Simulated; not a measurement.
# C₂H₅InO: one molecule under many settings, part 2 of 2

Gaussian basis; the settings change from run to run. Earlier steps stand in the parts before.

### 7 wPBEh/def2-SVP

This run has atoms shaken by 0.15 Å, the search for lower states set to light.

Input file in.yaml:

```yaml
crystal:
  periodic: [false, false, false]
  atoms:
    - {symbol: C, position_ang: [0.211878, 1.196915, -0.685821]}
    - {symbol: C, position_ang: [0.546909, 0.081522, -1.130938]}
    - {symbol: In, position_ang: [-0.567219, -2.076907, -1.053891]}
    - {symbol: O, position_ang: [-0.260659, -0.955169, 1.468182]}
    - {symbol: H, position_ang: [0.671237, 2.218218, -0.607805]}
    - {symbol: H, position_ang: [-1.053153, 1.287771, -0.402770]}
    - {symbol: H, position_ang: [1.801532, -0.055349, -1.199522]}
    - {symbol: H, position_ang: [-0.961516, -0.832198, 1.962970]}
    - {symbol: H, position_ang: [-0.339707, -0.042473, 0.975526]}
basis:
  gaussian: {orbitals: def2-SVP}
hamiltonian: {xc: {name: wPBEh}}
scf: {lower_state_search: light}
output: {forces: true}
```

Started as:

```console
$ dft run in.yaml --threads 2 --pin off --events-out ev --progress --plain --max-ram 4352MiB
```

Log (excerpt; [...] marks lines left out):

```text
Functional definition: wPBEh
  name "wPBEh"
  cite "Heyd, Scuseria & Ernzerhof, J. Chem. Phys. 118, 8207 (2003) doi:10.1063/1.1564060"
  cite "Krukau, Vydrov, Izmaylov & Scuseria, J. Chem. Phys. 125, 224106 (2006) doi:10.1063/1.2404663"
  cite "Heyd & Scuseria, J. Chem. Phys. 120, 7274 (2004) doi:10.1063/1.1668634"
  cite "Ernzerhof & Perdew, J. Chem. Phys. 109, 3313 (1998) doi:10.1063/1.476928"
  cite "Perdew, Burke & Ernzerhof, Phys. Rev. Lett. 77, 3865 (1996) doi:10.1103/PhysRevLett.77.3865"
  parent pbe
[...]
1019 factors; integrals over basis functions are off by at most 1.3e-3 eV
89 factors; integrals over basis functions are off by at most 3.3e-7 eV
[...]
mean field -9365.90334143 eV, -344.1905993601 hartree, gradient 6.4e-5 eV, S^2 0.000000; 0 other end points of the search recorded, 0 dependent functions left out
[...]
reference -9365.90337774 eV, -344.1906006946 hartree; 23, 23 occupied and 70, 70 virtual orbitals, 1019 factors
Total energy: -9365.90337774 eV, -344.1906006946 hartree
Atom 0 at     0.211878     1.196915    -0.685821 Å, force    -6.143018     6.676468     2.606178 eV/Å
Atom 1 at     0.546909     0.081522    -1.130938 Å, force     5.715973    -6.945399    -1.808701 eV/Å
Atom 2 at    -0.567219    -2.076907    -1.053891 Å, force     0.350040     0.817900     0.246005 eV/Å
Atom 3 at    -0.260659    -0.955169     1.468182 Å, force     4.788802     1.859903    -5.517300 eV/Å
Atom 4 at     0.671237     2.218218    -0.607805 Å, force     0.146438    -0.957841     0.179588 eV/Å
Atom 5 at    -1.053153     1.287771    -0.402770 Å, force     3.003695     0.247347    -0.706493 eV/Å
Atom 6 at     1.801532    -0.055349    -1.199522 Å, force    -3.027726     0.404561    -0.443470 eV/Å
Atom 7 at    -0.961516    -0.832198     1.962970 Å, force    -6.009417     0.134071     4.799113 eV/Å
Atom 8 at    -0.339707    -0.042473     0.975526 Å, force     1.175213    -2.237009     0.645081 eV/Å
Dipole moment:    -0.289993    -0.040088     0.187121 e Å
```

Run time: 2.5 s. Hardware: 2 threads of Arm Neoverse V1, shared host.

Largest force 9.439 eV/Å, dipole 1.67 D.

### 8 B3LYP5/ANO-RCC-VTZP

Input file in.yaml:

```yaml
crystal:
  periodic: [false, false, false]
  atoms:
    - {symbol: C, position_ang: [0.059739, 1.148229, -0.620978]}
    - {symbol: C, position_ang: [0.621071, -0.001125, -1.012050]}
    - {symbol: In, position_ang: [-0.593921, -1.938070, -1.000194]}
    - {symbol: O, position_ang: [-0.317766, -1.228149, 1.509125]}
    - {symbol: H, position_ang: [0.560917, 2.116760, -0.660611]}
    - {symbol: H, position_ang: [-0.969987, 1.196356, -0.255244]}
    - {symbol: H, position_ang: [1.646039, 0.083746, -1.385168]}
    - {symbol: H, position_ang: [-0.980867, -1.042865, 2.178728]}
    - {symbol: H, position_ang: [0.063274, -0.381182, 1.229191]}
basis:
  gaussian: {orbitals: ANO-RCC-VTZP}
hamiltonian: {xc: {name: B3LYP5}}
output: {forces: true}
```

Same command.

Log (excerpt; [...] marks lines left out):

```text
Functional definition: B3LYP5
  name "B3LYP5"
  cite "Stephens, Devlin, Chabalowski & Frisch, J. Phys. Chem. 98, 11623 (1994) doi:10.1021/j100096a001"
  cite "Becke, Phys. Rev. A 38, 3098 (1988) doi:10.1103/PhysRevA.38.3098"
  cite "Lee, Yang & Parr, Phys. Rev. B 37, 785 (1988) doi:10.1103/PhysRevB.37.785"
  cite "Vosko, Wilk & Nusair, Can. J. Phys. 58, 1200 (1980) doi:10.1139/p80-159"
[...]
1668 factors; their error is unknown
[...]
mean field -164228.48149805 eV, -6035.2853769904 hartree, gradient 1.7e-5 eV, S^2 0.000000; 0 other end points of the search recorded, 0 dependent functions left out
[...]
reference -164228.48183761 eV, -6035.2853894689 hartree; 37, 37 occupied and 191, 191 virtual orbitals, 1668 factors
Total energy: -164228.48183761 eV, -6035.2853894689 hartree
Relativity: scalar
Atom 0 at     0.059739     1.148229    -0.620978 Å, force    -0.060094     0.157647     0.016906 eV/Å
Atom 1 at     0.621071    -0.001125    -1.012050 Å, force     0.200384     0.115805    -0.071548 eV/Å
Atom 2 at    -0.593921    -1.938070    -1.000194 Å, force    -0.100637    -0.210483    -0.090389 eV/Å
Atom 3 at    -0.317766    -1.228149     1.509125 Å, force     0.026682    -0.057451     0.041329 eV/Å
Atom 4 at     0.560917     2.116760    -0.660611 Å, force    -0.042919    -0.055212     0.010291 eV/Å
Atom 5 at    -0.969987     1.196356    -0.255244 Å, force     0.078406     0.015914    -0.026270 eV/Å
Atom 6 at     1.646039     0.083746    -1.385168 Å, force    -0.061489    -0.018321     0.012186 eV/Å
Atom 7 at    -0.980867    -1.042865     2.178728 Å, force    -0.047290     0.013243     0.077350 eV/Å
Atom 8 at     0.063274    -0.381182     1.229191 Å, force     0.006958     0.038858     0.030145 eV/Å
Dipole moment:    -0.120998     0.164856     0.302970 e Å
```

It took 21 s on 2 threads of Arm Neoverse V1, shared host; peak memory 0.91 GiB.

Largest force 0.250 eV/Å, dipole 1.76 D.

### 9 CAM-B3LYP/def2-TZVPD

This run has atoms shaken by 0.15 Å.

Input file in.yaml:

```yaml
crystal:
  periodic: [false, false, false]
  atoms:
    - {symbol: C, position_ang: [0.133674, 1.286481, -0.458001]}
    - {symbol: C, position_ang: [0.574368, 0.129312, -0.794305]}
    - {symbol: In, position_ang: [-0.323832, -1.895133, -0.983177]}
    - {symbol: O, position_ang: [-0.466390, -1.051557, 1.260988]}
    - {symbol: H, position_ang: [0.415397, 2.120855, -0.718503]}
    - {symbol: H, position_ang: [-0.797863, 1.231633, -0.220343]}
    - {symbol: H, position_ang: [1.727808, -0.078000, -1.362887]}
    - {symbol: H, position_ang: [-1.152671, -0.678962, 2.290704]}
    - {symbol: H, position_ang: [0.165599, -0.230491, 1.167937]}
basis:
  gaussian: {orbitals: def2-TZVPD}
hamiltonian: {xc: {name: CAM-B3LYP}}
output: {forces: true}
```

The command is unchanged.

Log (excerpt; [...] marks lines left out):

```text
Functional definition: CAM-B3LYP
  name "CAM-B3LYP"
  cite "Yanai, Tew & Handy, Chem. Phys. Lett. 393, 51 (2004) doi:10.1016/j.cplett.2004.06.011"
  cite "Iikura, Tsuneda, Yanai & Hirao, J. Chem. Phys. 115, 3540 (2001) doi:10.1063/1.1383587"
  cite "Becke, Phys. Rev. A 38, 3098 (1988) doi:10.1103/PhysRevA.38.3098"
  cite "Lee, Yang & Parr, Phys. Rev. B 37, 785 (1988) doi:10.1103/PhysRevB.37.785"
  cite "Vosko, Wilk & Nusair, Can. J. Phys. 58, 1200 (1980) doi:10.1139/p80-159"
[...]
  # Exact exchange under (alpha + beta erf(omega r))/r, Becke's under what is left of 1/r.
[...]
1293 factors; their error is unknown
517 factors; integrals over basis functions are off by at most 2.7e-5 eV
[...]
mean field -9371.28321082 eV, -344.3883059136 hartree, gradient 6.6e-5 eV, S^2 0.000000; 0 other end points of the search recorded, 0 dependent functions left out
[...]
Total energy: -9371.28335109 eV, -344.3883110685 hartree
Atom 0 at     0.133674     1.286481    -0.458001 Å, force     0.608722    -5.564425     0.451544 eV/Å
Atom 1 at     0.574368     0.129312    -0.794305 Å, force     5.225460    -3.846098    -2.909500 eV/Å
Atom 2 at    -0.323832    -1.895133    -0.983177 Å, force    -0.342790    -0.437692    -0.136715 eV/Å
Atom 3 at    -0.466390    -1.051557     1.260988 Å, force    -1.959004     3.710063     5.730731 eV/Å
Atom 4 at     0.415397     2.120855    -0.718503 Å, force     3.726613     8.563789    -2.169397 eV/Å
Atom 5 at    -0.797863     1.231633    -0.220343 Å, force    -5.959583     0.205347     2.253456 eV/Å
Atom 6 at     1.727808    -0.078000    -1.362887 Å, force    -2.807245     1.376181     1.531361 eV/Å
Atom 7 at    -1.152671    -0.678962     2.290704 Å, force     3.125534    -1.999227    -4.739885 eV/Å
Atom 8 at     0.165599    -0.230491     1.167937 Å, force    -1.617708    -2.007936    -0.011595 eV/Å
Dipole moment:    -0.195688     0.283658     0.426303 e Å
```

It took 9 s on 2 threads of Arm Neoverse V1, shared host; peak memory 0.69 GiB.

Largest force 9.588 eV/Å, dipole 2.63 D.

### 10 All runs side by side

```
               level  charge  multiplicity               geometry  functions  energy (eV)   time
     HSE06/def2-TZVP       0             3  relaxed, point charge        173    -9370.412   12 s
    wPBEh/def2-TZVPP       0             1                relaxed        213    -9373.007   29 s
 wB97M-V/def2-mTZVPP       0             1                 shaken        123    -9372.966   13 s
   PBE0/ANO-RCC-VTZP       0             1                relaxed        228  -164220.179   17 s
     BLYP/def2-mTZVP       0             1                relaxed        113    -9375.094  1.9 s
      wPBEh/def2-SVP       0             1                 shaken         93    -9365.903  2.5 s
 B3LYP5/ANO-RCC-VTZP       0             1                relaxed        228  -164228.482   21 s
CAM-B3LYP/def2-TZVPD       0             1                 shaken        215    -9371.283    9 s
```

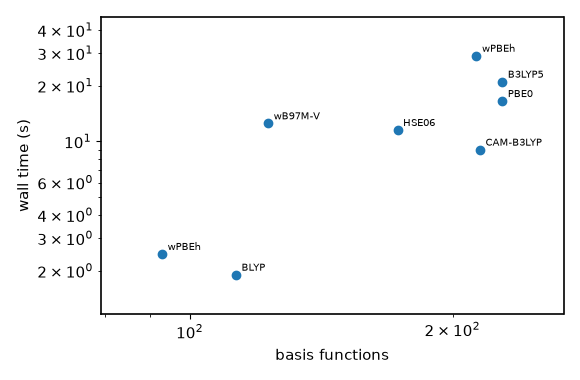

Wall time against the number of basis functions (shared host).

### 11 Summary of results

This closing draws on all 2 parts.

| quantity | value |
| --- | --- |
| runs | 8 |
| quickest | BLYP/def2-mTZVP, 1.9 s |
| slowest | wPBEh/def2-TZVPP, 29 s |
| spread of total energies, same state and geometry | 154855.5 eV |
| dipole, same state and geometry | 1.76 to 1.91 D |

Run time spans a factor of 15, from BLYP/def2-mTZVP to wPBEh/def2-TZVPP. The jobs differ in tasks and options as well as level. The totals spread over 154855 eV; they can't be compared across methods or bases. Some of these runs are scalar-relativistic and others not, which shifts the totals of all-electron atoms past neon by eV; core potentials, where a basis has them, take the core out of the total altogether. At the PBE0-D4/def2-TZVP geometry and in the same state, runs without warnings or point charges leave forces up to 0.90 eV/Å (BLYP/def2-mTZVP), against 11.1 eV/Å where the atoms were moved. At that geometry and state the dipole changes by 9 % between the lowest and highest value.
